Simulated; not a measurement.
## Run report: TiSb, single-point calculation

TiSb (P6₃/mmc, 4 atoms in the cell), computed with DFT r2SCAN, scalar-relativistic, plane waves, PAW, no spin polarisation.

The structure derives from an entry of the Crystallography Open Database. It belongs to a series of runs on one base structure; here: the database's cell and atoms. Figures and captions count atoms from 1; the log counts them from 0 in places.

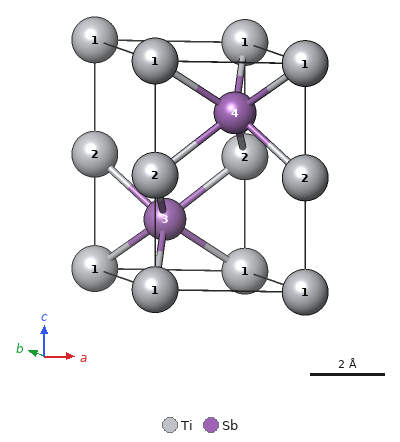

Fig. 1: The structure as given in the input (ball-and-stick view of the cell of the calculation, seen slightly off an axis; atoms are numbered from 1 in the order of the input). An atom can appear more than once, as a periodic image. Near neighbours in the periodic cell (some may lie outside the picture): Ti has 6 Sb at 2.84 Å; Sb has 6 Ti at 2.84 Å.

### Input file
```yaml
crystal:
  lattice:
    - [4.1032991169, 0.0, 0.0]
    - [-2.0516495585, 3.5535612746, 0.0]
    - [0.0, 0.0, 6.2836]
  atoms:
    - { symbol: Ti, position: [0.0, 0.0, 0.0] }
    - { symbol: Ti, position: [0.0, 0.0, 0.5] }
    - { symbol: Sb, position: [0.3333333333, 0.6666666667, 0.25] }
    - { symbol: Sb, position: [0.6666666667, 0.3333333333, 0.75] }
basis:
  ecutwfc: 500
kpoints:
  mp_grid: { grid: [12, 12, 8] }
hamiltonian:
  xc: r2scan
scf:
  occupations: { method: gaussian, width: 0.1 }
output:
  forces: true
  stress: true
  eigenvalues: true
  populations: true
```

Hardware: 1 thread of Arm Neoverse V2, 24 GiB of memory available, shared host.

Run as:
```bash
dft run input.yaml --threads 1 --pin off --max-ram 2560MiB --backend cpu --events-out ev --progress --plain --runs-dir out
```

### Log
```
Engine: dft, aarch64-unknown-linux-gnu
Pseudopotentials: kind: paw
Pseudopotential: Ti, paw, valence charge 12, recommended cutoff 500 eV (meta_gga), Ti.paw
Pseudopotential: Sb, paw, valence charge 15, recommended cutoff 500 eV (meta_gga), Sb.paw
Functional definition: r2SCAN
  parameter k0 = 0.174
  parameter k1 = 0.065
  parameter a1 = 4.9479
  exchange = r2scan_x(k0 = k0, k1 = k1, a1 = a1)
  correlation = r2scan_c
Crystal: 4 atoms, lattice volume = 91.623 Å³
Basis set: ecut = 500 eV, 2345 PW (Γ), exchange–correlation on 120×120×192 points (64 copies of the dense FFT grid, shifted against one another)
Bands: 33, of which v1, the nominal top of the filled ones, is band 27 counted from 1 (26 counted from 0)
Symmetry: 24 space group operations
Space group: P63/mmc (ITA 194), of the structure as read, at distance tolerance 4.5e-5 Å
k-points: 95 of 1152
Non-local potential: Ti, projectors of the file, l = 0: 3, l = 1: 2, l = 2: 3, l = 3: 1
Non-local potential: Sb, projectors of the file, l = 0: 2, l = 1: 2, l = 2: 2, l = 3: 2
PAW form: soft (Blöchl's): semilocal exchange-correlation on the pseudo side does not see the compensation charge
PAW frozen core: Ti, regenerated for the run's functional (the file was generated under x = pbe(κ = 0.804, μ = 0.2195149727645171), c = pbe(β = 0.06672455060314922))
PAW frozen core: Sb, regenerated for the run's functional (the file was generated under x = pbe(κ = 0.804, μ = 0.2195149727645171), c = pbe(β = 0.06672455060314922))
PAW one-centre angular grid: Ti, 590 points (default); XC on 160 Gauss nodes
PAW one-centre angular grid: Sb, 590 points (default); XC on 160 Gauss nodes
Initial density: superposition of atomic densities (neutral atoms: chi_scale 0, normalization atom), corrected by the library's trained network
Initial wavefunctions: pseudopotential atomic-orbital guess
Functional: x = r2scan, c = r2scan; τ floored in thin density (d = 2e-4 eV/Å³)
SCF iter   1: F=—  HF=-18009.220060 eV  |F-HF|=—  |Δ(HF+E_count)|=         —  Δρ=1.43e-2  dr2=2.47e-1  dr2_τ=2.31e-2  ethr=1.77e-3  ⟨swp⟩=6.0  Hψ=13641  notcnv=0
preconditioner: auto → Kerker (q_TF=auto, 2.498 Å⁻¹)  [metal: Δε(μ)=0.025 eV  Ē_g=5.495 eV  σ=0.100 eV  W_gap=0.14  n_scr=22 (ndim 8)  ℏωp=16.5 eV  f_vac=0.000  D(μ)=3.00/eV (n_scr^D=22)]
SCF iter   2: F=—  HF=-18009.254020 eV  |F-HF|=—  |Δ(HF+E_count)|=   3.40e-2  Δρ=3.48e-3  dr2=5.92e-3  dr2_τ=4.09e-3  ethr=4.57e-4  ⟨swp⟩=2.2  Hψ=6385  notcnv=0  defer=93
SCF iter   3: F=—  HF=-18009.257321 eV  |F-HF|=—  |Δ(HF+E_count)|=   3.30e-3  Δρ=2.10e-3  dr2=2.54e-3  dr2_τ=2.41e-4  ethr=1.10e-5  ⟨swp⟩=2.6  Hψ=5215  notcnv=0  defer=93
SCF iter   4: F=—  HF=-18009.259378 eV  |F-HF|=—  |Δ(HF+E_count)|=   2.06e-3  Δρ=3.10e-4  dr2=1.01e-4  dr2_τ=3.64e-6  ethr=4.71e-6  ⟨swp⟩=2.8  Hψ=4974  notcnv=0  defer=93
SCF iter   5: F=—  HF=-18009.259442 eV  |F-HF|=—  |Δ(HF+E_count)|=   6.37e-5  Δρ=1.02e-4  dr2=1.32e-5  dr2_τ=3.35e-7  ethr=1.86e-7  ⟨swp⟩=2.0  Hψ=3899  notcnv=0  defer=93
SCF iter   6: F=—  HF=-18009.259446 eV  |F-HF|=—  |Δ(HF+E_count)|=   4.49e-6  Δρ=2.23e-5  dr2=8.24e-7  dr2_τ=1.03e-8  ethr=2.45e-8  ⟨swp⟩=2.0  Hψ=3916  notcnv=0  defer=93
SCF iter   7: F=—  HF=-18009.259446 eV  |F-HF|=—  |Δ(HF+E_count)|=   1.58e-7  Δρ=1.23e-5  dr2=2.77e-7  dr2_τ=5.41e-9  ethr=1.85e-10  ⟨swp⟩=9.1  Hψ=11857  notcnv=0
SCF iter   8: F=-18009.259446 eV  HF=-18009.259446 eV  |F-HF|=2.44e-9  |Δ(HF+E_count)|=   3.55e-9  Δρ=2.75e-6  dr2=8.06e-9  dr2_τ=3.86e-10  ethr=1.85e-10  ⟨swp⟩=5.0  Hψ=10943  notcnv=0
SCF 1 converged in 8 iterations: F = -18009.259446 eV  dr2 = 8.06e-9
  greatest PAW one-centre occupation: 1.001 electrons in one spin orbital (limit 2), on the Ti atom at site 1 (counted from 0), in its partial waves of l = 1
```

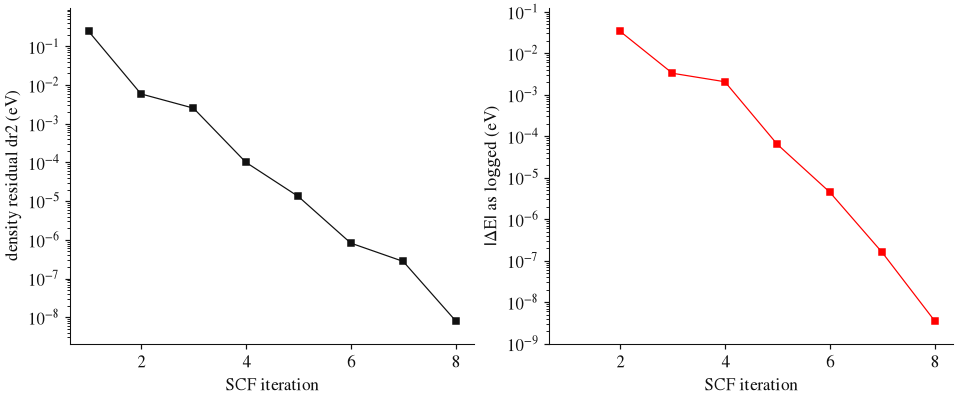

Fig. 2: Convergence of the self-consistent field: density residual dr2 and size of the energy change against the SCF iteration. The residual falls at every step.

```
SCF converged after 8 iterations
Free energy (F): -18009.259446 eV
Harris-Foulkes:  -18009.259446 eV  (|F-HF|=2.44e-9)
Internal energy: -18009.242796 eV  (E = F + TS)
E sigma→0 (E₀):  -18009.251121 eV
Entropy (-TS):   -0.016650 eV (-4.163 meV/atom)
Fermi energy:    11.831679 eV
--- Per-component energies (eV) ---
  E_band       = -690.555577
  E_kinetic    = 956.910439
  E_local      = -4817.572211  (includes V_loc(G=0)·N_el)
  E_nonlocal   = 745.862069
  E_hartree    = 2122.352112
  E_xc         = -440.517679
  E_vxc        = -470.771066  (∫ρ·V_xc dr)
  E_paw        = -11321.727583  (= ΣΔE_a)
  E_vpaw       = -1381.575536  (= ΣTr[D̂ρ^β])
  E_aug_tail   = 0.000183  (compensation charges beyond the density's cutoff)
  E_vtau       = 31.883232  (kinetic-family band-sum trace: ∫τ·v_τ [+ j·A + Jᵃ·Aᵃ] dr)
  E_ewald      = -5255.055285
  E_core_change = 0.505160  (= ΣΔE_core)
  E_smearing   = -0.016650  (= −TS)
  E_closure    = -0.000000  (closes the sum)
  Σ components = -18009.259446   (vs F -18009.259446, Δ=0.00e0)
--- Forces (eV/Å), atoms counted from 1 ---
  atom   1  Ti     0.00000000     0.00000000     0.00000000
  atom   2  Ti     0.00000000     0.00000000    -0.00000000
  atom   3  Sb     0.00000000    -0.00000000     0.00000000
  atom   4  Sb    -0.00000000     0.00000000     0.00000000
  max |Σ_I F_I| component: 9.25e-18 eV/Å
--- Stress (GPa, compression-positive) ---
       -3.346231      -0.000000       0.000000
       -0.000000      -3.346231       0.000000
        0.000000       0.000000      -3.964896
  P = ⅓ Tr σ = -3.5525 GPa (-35.525 kbar)
--- Band table (eV; the first three rows and the last of 95) ---
  k-point 0: bands = ["-48.1867", "-48.1697", "-23.4726", "-23.4726", "-23.4530", "-23.4530", "-23.3094", "-23.1219", "-17.6864", "-17.6864", "-17.6631", "-17.6631", "-17.6549", "-17.6499", "-17.6487", "-17.6487", "-17.6398", "-17.6398", "0.0469", "2.4372", "6.2259", "9.0472", "9.0472", "10.6110", "11.6022", "11.6022", "11.7525", "11.7525", "12.5850", "12.5850", "13.1281", "13.1281", "13.3666"]
  k-point 1: bands = ["-48.1860", "-48.1704", "-23.4719", "-23.4719", "-23.4538", "-23.4538", "-23.3024", "-23.1292", "-17.6855", "-17.6855", "-17.6640", "-17.6640", "-17.6547", "-17.6501", "-17.6483", "-17.6483", "-17.6401", "-17.6401", "0.1048", "2.2640", "6.4872", "9.1018", "9.1018", "10.5918", "11.4201", "11.4201", "11.6401", "11.6401", "12.6818", "12.6818", "13.1107", "13.3412", "13.3412"]
  k-point 2: bands = ["-48.1842", "-48.1722", "-23.4698", "-23.4698", "-23.4559", "-23.4559", "-23.2823", "-23.1497", "-17.6830", "-17.6830", "-17.6666", "-17.6666", "-17.6541", "-17.6506", "-17.6474", "-17.6474", "-17.6411", "-17.6411", "0.2765", "1.8558", "7.1540", "9.2647", "9.2647", "10.4257", "10.8747", "10.8747", "11.7505", "11.7505", "12.5884", "12.5884", "12.6503", "13.7510", "13.9239"]
  k-point 94: bands = ["-48.1773", "-48.1773", "-23.4750", "-23.4750", "-23.4705", "-23.4705", "-23.2159", "-23.2159", "-17.6764", "-17.6764", "-17.6755", "-17.6755", "-17.6454", "-17.6454", "-17.6407", "-17.6407", "-17.6379", "-17.6379", "2.3072", "2.3072", "7.3660", "7.3660", "7.9060", "7.9060", "9.7098", "9.7098", "12.1661", "12.1661", "12.3416", "12.3416", "13.1062", "13.1062", "13.2231"]
--- Löwdin populations: 4 sites ---
  site symbol       q [e]
     0     Ti     11.4467
     1     Ti     11.4467
     2     Sb     15.4291
     3     Sb     15.4291
  spilling = 0.004598 (of n_electrons = 54.000000)
```

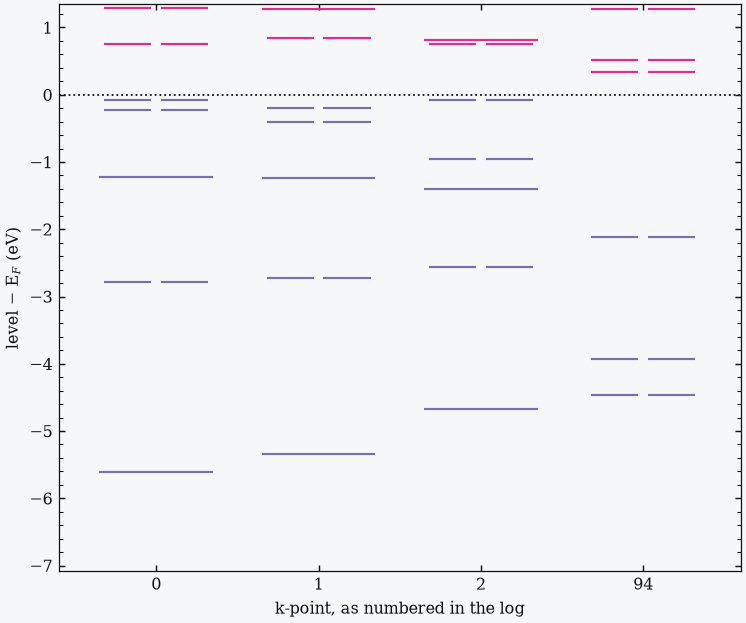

Fig. 3: Kohn–Sham levels near the Fermi level (dotted) at the few k-points that the log prints; levels within 0.02 eV of each other stand side by side. The system is metallic on the full mesh.

### Results in brief

| quantity | value |
| --- | --- |
| outcome | converged |
| space group (tolerance 0.01 Å) | P6₃/mmc (194) |
| electrons treated | 54 |
| free energy | −18009.2594 eV |
| Fermi energy | 11.832 eV |
| gap on the k-point mesh | none (metallic) |
| pressure | −3.55 GPa |
| largest force (length of the vector) | under 0.001 eV/Å |
| wall time | 39 s |
| peak memory | 0.71 GiB |
